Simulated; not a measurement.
# Ca on the Ba site in BaO: how the atoms around it move

Ca on the Ba site in BaO, a crystal with space group Fm3̄m: charge state −1, in a supercell of 54 atoms whose total spin moment was set to 1 μB. The atoms were relaxed with r²SCAN.

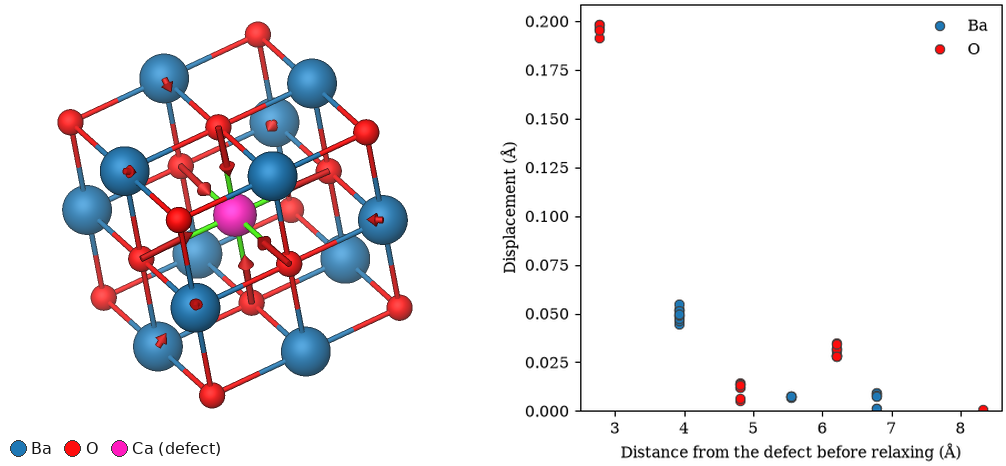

Left: the surroundings of the defect before relaxing, with arrows 8 times as long as the displacements. Right: how far each other atom moves.

The nearest neighbours of the Ca atom are six O. Their distance from it shrinks from 2.77 to 2.58 Å on average. The largest displacement of another atom is 0.20 Å; beyond 5.9 Å, half the shortest distance between a defect and its periodic image, no atom moves by more than 0.04 Å.

Run time: 7.6 min on 4 threads of Arm Neoverse V2, shared host (relaxation of atoms, r2SCAN, spin-polarised, Ba26CaO27, 54 atoms, charge -1, k-mesh 1×1×1, cutoff 500 eV).
